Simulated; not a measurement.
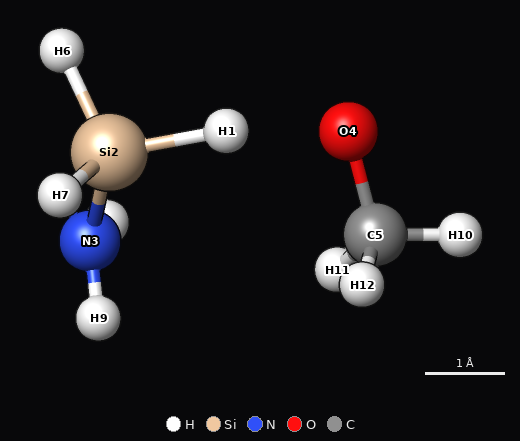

The input geometry (ball-and-stick view, seen at a tilt; atoms are numbered from 1 in the order of the input). Bond lengths as drawn: C–H 1.10 Å, C–O 1.38 Å, H–N 1.01 Å, H–Si 1.49 to 1.55 Å and N–Si 1.72 Å.

## Single-point calculation of CH8NOSi

The run: single-point calculation of CH8NOSi, multiplicity 2. Method and program: UKS PBE0-D4/def2-TZVPP.

The geometry is a transition state. The reaction was set up to form H1–O4 and to break H1–Si2 (atoms counted from 1 in the order of the input); sticks are drawn by distance alone. The geometry comes from this level: PBE0-D4/def2-TZVP.

Input:
```yaml
crystal:
  periodic: [false, false, false]
  atoms:
    - {symbol: H, position_ang: [-0.132300, 0.147257, 1.126173]}
    - {symbol: Si, position_ang: [1.328628, 0.484438, 0.734323]}
    - {symbol: N, position_ang: [1.782043, -0.091039, -0.817190]}
    - {symbol: O, position_ang: [-1.547537, -0.527664, 1.061252]}
    - {symbol: C, position_ang: [-2.002342, -0.309841, -0.218380]}
    - {symbol: H, position_ang: [2.209323, -0.146976, 1.751295]}
    - {symbol: H, position_ang: [1.469505, 1.964959, 0.728861]}
    - {symbol: H, position_ang: [1.907668, -1.075564, -0.985812]}
    - {symbol: H, position_ang: [1.489089, 0.390704, -1.651225]}
    - {symbol: H, position_ang: [-2.958946, -0.849960, -0.295262]}
    - {symbol: H, position_ang: [-1.341953, -0.733690, -0.989645]}
    - {symbol: H, position_ang: [-2.203178, 0.747375, -0.444391]}
basis:
  gaussian: {orbitals: def2-TZVPP}
magnetization: {spin_polarized: true, initial_magnetization: 1}
hamiltonian: {xc: pbe0, dispersion: d4}
output: {orbitals: {seedname: orbitals}}
```

Command:
```bash
dft run in.yaml --threads 8 --pin off --events-out ev --progress --plain --max-ram 19148MiB
```

Log:
```
Functional definition: PBE0
  name "PBE0"
  cite "Adamo & Barone, J. Chem. Phys. 110, 6158 (1999) doi:10.1063/1.478522"
  cite "Perdew, Burke & Ernzerhof, Phys. Rev. Lett. 77, 3865 (1996) doi:10.1103/PhysRevLett.77.3865"
  parent pbe
  parameter a = 0.25
  parameter kappa = 0.804
  parameter beta = 0.06672455060314922
  exchange = (1 - a)*pbe_x(kappa = kappa, mu = beta*pi^2/3) + a*exact_x
  correlation = pbe_c(beta = beta)
1249 factors; their error is unknown
mean field evaluation 1: about -12563.5210 eV, gradient 5.0e1 eV
mean field evaluation 2: about -12549.0622 eV, gradient 7.6e1 eV
mean field evaluation 4: about -12573.4729 eV, gradient 7.6e0 eV
mean field evaluation 8: about -12573.6941 eV, gradient 2.8e-1 eV
mean field evaluation 16: about -12573.7135 eV, gradient 1.2e-3 eV
mean field -12573.71345827 eV, -462.0754468223 hartree, gradient 3.4e-5 eV, S^2 0.756848; 2 other end points of the search recorded, 0 dependent functions left out
reference -12573.71349305 eV, -462.0754481005 hartree; 22, 21 occupied and 225, 226 virtual orbitals, 1249 factors
Total energy: -12573.86488461 eV, -462.0810116377 hartree
```

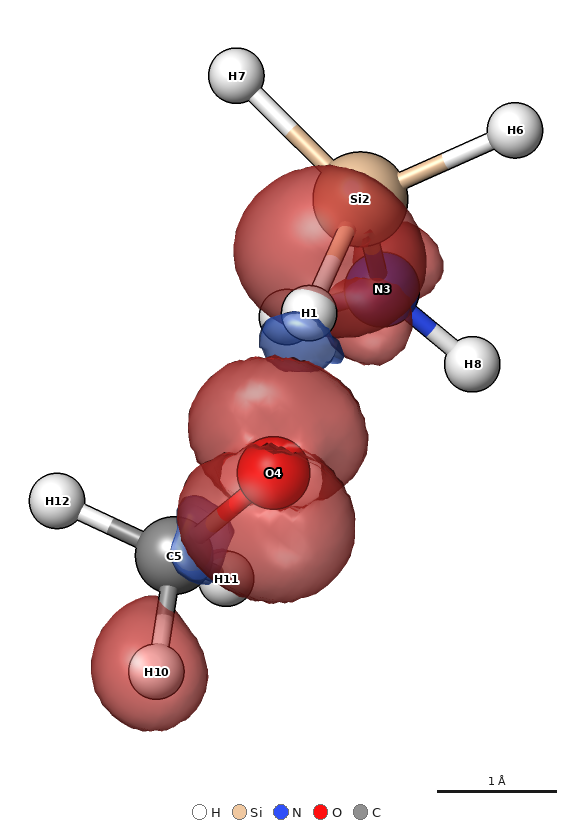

Isosurfaces of the spin density (α minus β) at +0.03 (red) and −0.03 e/Å³ (blue), seen at an oblique angle. The unpaired spin (1 electron) lies mostly on O4 (about 0.6) and Si2 (about 0.1), in electrons by Hirshfeld's partition.

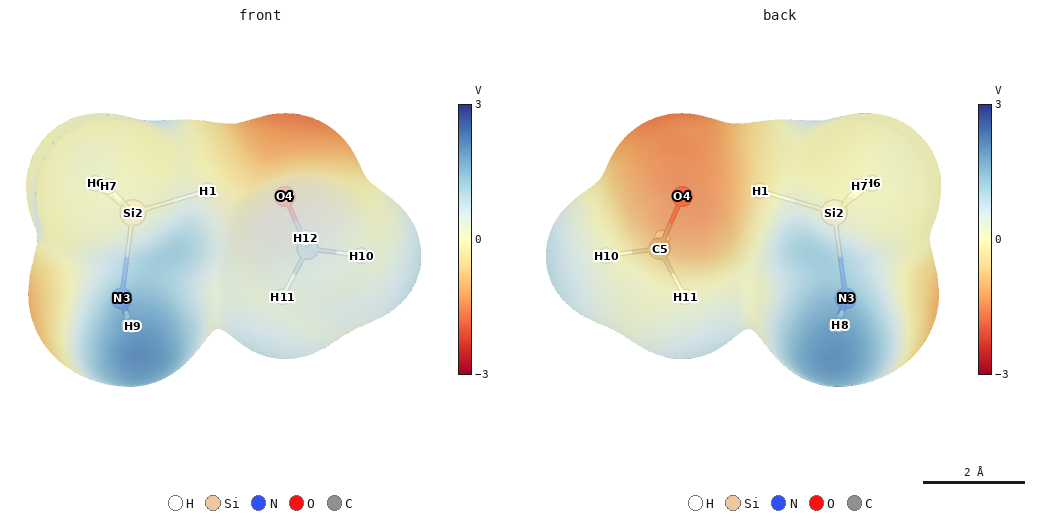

The electrostatic potential painted on the density surface at 0.002 e/bohr³, seen face on and from behind; red is negative and blue positive.

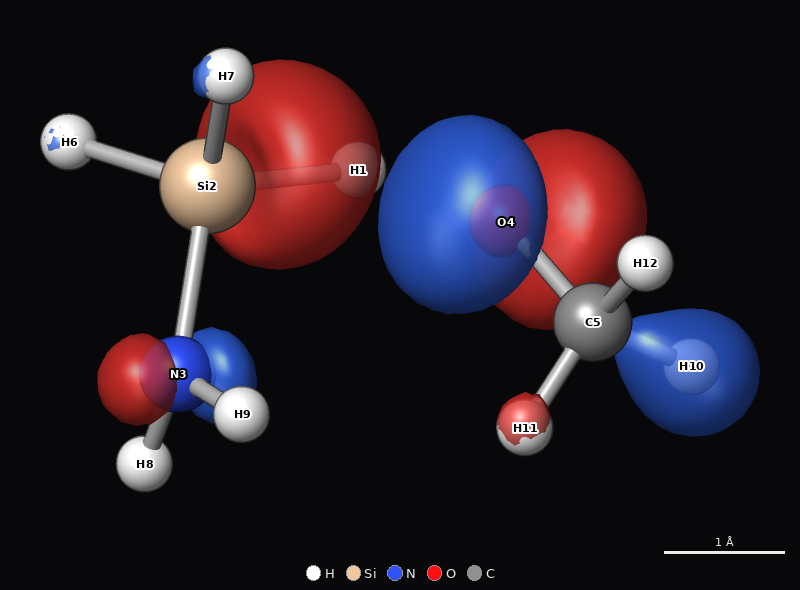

The LUMO (β) at ±0.15 Å⁻³ᐟ² (red and blue are the two phases), seen at a tilt. Its weight (Hirshfeld) is mainly on O4 (55 %) and Si2 (15 %). Its energy is −2.98 eV.

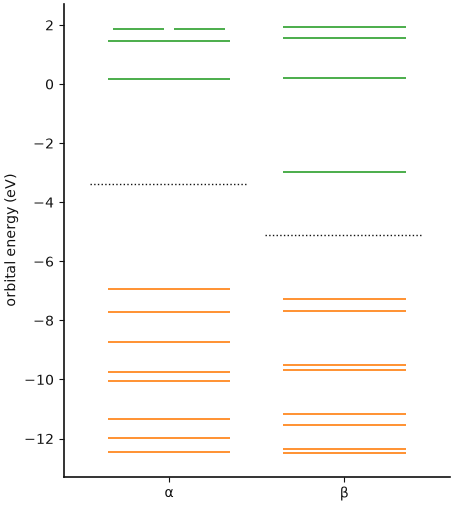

Orbital energies near the frontier for α and β spins; the dotted line parts filled from empty levels, and levels within 0.02 eV of each other stand side by side. α: highest filled −6.94 eV, lowest empty 0.16 eV, 7.10 eV apart; β: highest filled −7.27 eV, lowest empty −2.98 eV, 4.29 eV apart.

Key numbers:

| quantity | value |
| --- | --- |
| outcome | converged |
| total energy | −12573.8649 eV |
| mean-field energy | −12573.7135 eV |
| dispersion energy | −0.1514 eV |
| ⟨S²⟩ | 0.757 |
| SCF solution under orbital rotations | stable |
| HOMO (either spin) | −6.94 eV |
| LUMO (either spin) | −2.98 eV |
| hardware | 8 threads of AMD EPYC, 23 GiB of memory available, shared host |
| wall time | 3.7 s (CPU time 24 s) |
| peak memory | 0.74 GiB |
